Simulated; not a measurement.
# Fe₃Ge: one map for each spin

Fe₃Ge, cubic, space group Fm3̄m (No. 225), a = 5.751 Å. Its bands are unfolded onto a lattice whose cell is four times smaller. The run ends with a net moment of 7.2 μB a cell. Taken from an r²SCAN calculation by the program (a plane-wave cutoff of 500 eV and 10 × 10 × 10 k-points). Zero is the Fermi level.

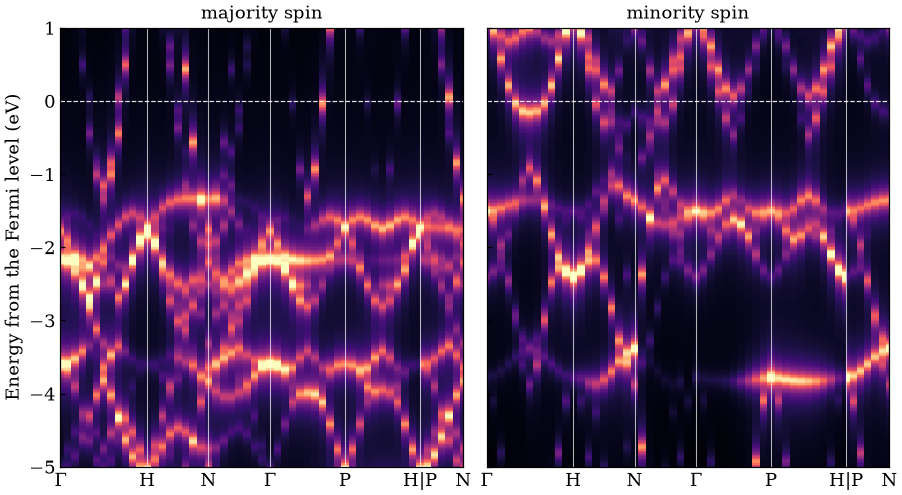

Both spins have states at or near the Fermi level along this path. The state was reached from one start with parallel moments; other magnetic orders weren't compared here. r²SCAN tends to exaggerate moments in metals, and gives one to some in which none is measured. For this picture levels are drawn 160 meV wide (full width at half height); bright means much weight. Whether Fe₃Ge takes this structure at room conditions isn't tested here. Spin–orbit coupling is left out.

Run time: 55 s on 2 threads of Arm Neoverse V1, shared host (SCF, states at listed k-points, bands and DOS, r2SCAN, spin-polarised, Fe3Ge, 4 atoms, k-mesh 10×10×10, cutoff 500 eV, dense mesh 14×14×14).
